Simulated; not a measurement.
SiC: single-point calculation

- system: SiC (F-43m, 2 atoms in the cell)
- method: DFT PBEsol, scalar-relativistic, plane waves, PAW, no spin polarisation

The structure derives from an entry of the Crystallography Open Database. Figures and captions count atoms from 1; the log counts them from 0 in places.

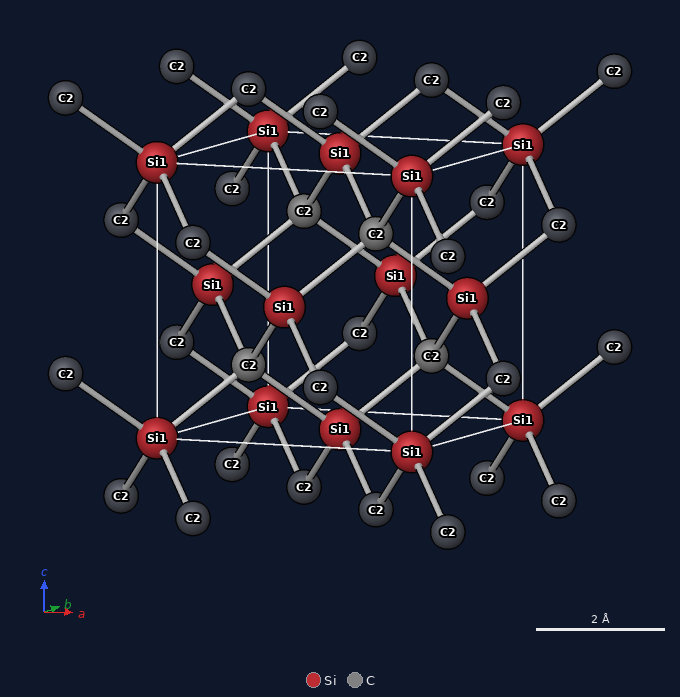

*The structure (ball-and-stick view of the cell 4 times as large as that of the calculation, set on its symmetry axes, seen slightly off an axis; neighbours outside the cell are drawn fainter; atoms are numbered from 1 in the order of the input).*

**Input file**
```yaml
crystal:
  lattice:
    - [0.0, 2.174, 2.174]
    - [2.174, 0.0, 2.174]
    - [2.174, 2.174, 0.0]
  atoms:
    - { symbol: Si, position: [0.0, 0.0, 0.0] }
    - { symbol: C, position: [0.75, 0.75, 0.75] }
basis:
  ecutwfc: 420
kpoints:
  mp_grid: { grid: [8, 8, 8] }
hamiltonian:
  xc: pbesol
scf:
  occupations: { method: gaussian, width: 0.1 }
output:
  forces: true
  stress: true
  eigenvalues: true
```

Machine: 4 threads of Arm Neoverse V2, 24 GiB of memory available, shared host.

Command:
```bash
dft run input.yaml --threads 4 --pin off --max-ram 12288MiB --backend cpu --events-out ev --progress --plain --runs-dir out
```

**Output**
```
Engine: dft, aarch64-unknown-linux-gnu
Pseudopotentials: kind: paw
Pseudopotential: Si, paw, valence charge 4, recommended cutoff 420 eV (normal), Si.paw
Pseudopotential: C, paw, valence charge 4, recommended cutoff 420 eV (normal), C.paw
Functional definition: PBEsol
  exchange = pbesol_x
  correlation = pbesol_c
Crystal: 2 atoms, lattice volume = 20.550 Å³
Basis set: ecut = 420 eV, 411 PW (Γ), exchange–correlation on 48×48×48 points (8 copies of the dense FFT grid, shifted against one another)
Bands: 8, of which v1, the nominal top of the filled ones, is band 4 counted from 1 (3 counted from 0)
Symmetry: 24 space group operations
Space group: F-43m (ITA 216), of the structure as read, at distance tolerance 2.7e-5 Å
k-points: 29 of 512 (time reversal used)
Non-local potential: Si, projectors of the file, l = 0: 2, l = 1: 2, l = 2: 2
Non-local potential: C, projectors of the file, l = 0: 2, l = 1: 2, l = 2: 1
PAW form: soft (Blöchl's): semilocal exchange-correlation on the pseudo side does not see the compensation charge
PAW frozen core: Si, regenerated for the run's functional, and the local potential with it (the file was generated under x = pbe(κ = 0.804, μ = 0.2195149727645171), c = pbe(β = 0.06672455060314922))
PAW frozen core: C, regenerated for the run's functional, and the local potential with it (the file was generated under x = pbe(κ = 0.804, μ = 0.2195149727645171), c = pbe(β = 0.06672455060314922))
PAW one-centre angular grid: Si, 110 points (default); XC on 64 Gauss nodes
PAW one-centre angular grid: C, 110 points (default); XC on 64 Gauss nodes
Initial density: superposition of atomic densities (neutral atoms: chi_scale 0, normalization atom), corrected by the library's trained network
Initial wavefunctions: pseudopotential atomic-orbital guess
Functional: x = pbesol(κ = 0.804, μ = 0.12345679012345678), c = pbesol(β = 0.046)
SCF iter   1: F=—  HF=-868.708977 eV  |F-HF|=—  |Δ(HF+E_count)|=         —  Δρ=8.09e-3  dr2=1.62e-2  ethr=1.77e-3  ⟨swp⟩=5.3  Hψ=1869  notcnv=0
preconditioner: auto → none  [insulator: Δε(μ)=1.133 eV  Ē_g=14.011 eV  σ=0.100 eV  W_gap=1.00  n_scr=0 (ndim 8)  ℏωp=23.2 eV  f_vac=0.000  D(μ)=0.00/eV (n_scr^D=0)  ε∞_Penn≈3.7]
SCF iter   2: F=—  HF=-868.704529 eV  |F-HF|=—  |Δ(HF+E_count)|=   4.45e-3  Δρ=2.34e-3  dr2=9.12e-4  ethr=2.02e-4  ⟨swp⟩=1.9  Hψ=514  notcnv=0
SCF iter   3: F=—  HF=-868.704276 eV  |F-HF|=—  |Δ(HF+E_count)|=   2.53e-4  Δρ=7.32e-4  dr2=6.90e-5  ethr=1.14e-5  ⟨swp⟩=2.8  Hψ=348  notcnv=0
SCF iter   4: F=—  HF=-868.704279 eV  |F-HF|=—  |Δ(HF+E_count)|=   3.15e-6  Δρ=1.00e-4  dr2=8.80e-7  ethr=8.62e-7  ⟨swp⟩=2.0  Hψ=345  notcnv=0
iter 5 did not close the SCF: its close was put off for the readings that it lacked (scf_convergence_deferred on its scf_iter line)
SCF iter   5: F=-868.704280 eV  HF=-868.704280 eV  |F-HF|=3.99e-9  |Δ(HF+E_count)|=   6.24e-7  Δρ=7.04e-6  dr2=8.29e-9  ethr=1.10e-8  ⟨swp⟩=2.2  Hψ=328  notcnv=0
SCF iter   6: F=-868.704280 eV  HF=-868.704280 eV  |F-HF|=1.99e-11  |Δ(HF+E_count)|=   1.76e-9  Δρ=1.77e-6  dr2=3.69e-10  ethr=1.04e-10  ⟨swp⟩=1.9  Hψ=708  notcnv=0
SCF 1 converged in 6 iterations: F = -868.704280 eV  dr2 = 3.69e-10
  greatest PAW one-centre occupation: 0.643 electrons in one spin orbital (limit 2), on the C atom at site 1 (counted from 0), in its partial waves of l = 0
```

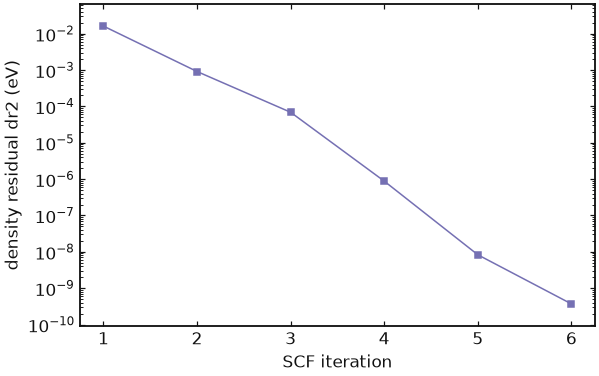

*Convergence of the self-consistent field: density residual dr2 against the SCF iteration.*

The residual falls at every step.

```
SCF converged after 6 iterations
Free energy (F): -868.704280 eV
Harris-Foulkes:  -868.704280 eV  (|F-HF|=1.99e-11)
Internal energy: -868.704280 eV  (E = F + TS)
E sigma→0 (E₀):  -868.704280 eV
Fermi energy:    10.124617 eV
--- Per-component energies (eV) ---
  E_band       = 28.630463
  E_kinetic    = 135.637273
  E_local      = -103.387065  (includes V_loc(G=0)·N_el)
  E_nonlocal   = 52.067706
  E_hartree    = 31.475514
  E_xc         = -104.736166
  E_vxc        = -109.296995  (∫ρ·V_xc dr)
  E_paw        = -594.375461  (= ΣΔE_a)
  E_vpaw       = -9.341419  (= ΣTr[D̂ρ^β])
  E_aug_tail   = 0.000014  (compensation charges beyond the density's cutoff)
  E_ewald      = -285.438757
  E_core_change = 0.052661  (= ΣΔE_core)
  E_smearing   = -0.000000  (= −TS)
  E_closure    = -0.000000  (closes the sum)
  Σ components = -868.704280   (vs F -868.704280, Δ=0.00e0)
--- Forces (eV/Å), atoms counted from 1 ---
  atom   1  Si    -0.00000000     0.00000000     0.00000000
  atom   2  C      0.00000000     0.00000000    -0.00000000
  max |Σ_I F_I| component: 7.40e-17 eV/Å
--- Stress (GPa, compression-positive) ---
        1.365991       0.000000      -0.000000
       -0.000000       1.365991       0.000000
       -0.000000       0.000000       1.365991
  P = ⅓ Tr σ = 1.3660 GPa (13.660 kbar)
--- Band table (eV; the first three rows and the last of 29) ---
  k-point 0: bands = ["-5.9697", "9.5062", "9.5062", "9.5062", "15.7532", "16.7956", "16.7956", "16.7956"]
  k-point 1: bands = ["-5.6621", "8.0118", "9.3037", "9.3037", "15.9723", "17.1492", "17.1492", "17.3352"]
  k-point 2: bands = ["-4.7617", "5.1798", "8.8956", "8.8956", "15.4833", "17.3866", "17.3866", "18.8320"]
  k-point 28: bands = ["-0.6264", "2.4544", "4.4261", "4.7358", "14.6356", "18.9249", "18.9926", "19.1641"]
```

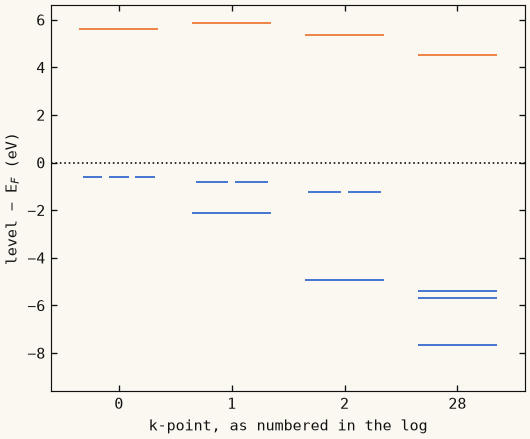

*Kohn–Sham levels near the Fermi level (dotted) at the few k-points that the log prints; levels within 0.02 eV of each other stand side by side.*

Among these points the highest filled and lowest empty levels are 5.13 eV apart; the gap on the full mesh, 1.24 eV, has an edge at a point that isn't printed.

**Summary**

```tsv
quantity	value
outcome	converged
space group (tolerance 0.01 Å)	F-43m (216)
electrons treated	8
free energy	−868.7043 eV
Fermi energy	10.125 eV
gap on the k-point mesh	1.24 eV
pressure	1.37 GPa
largest force (length of the vector)	under 0.001 eV/Å
wall time	0.74 s (CPU time 0.86 s)
peak memory	0.26 GiB
```
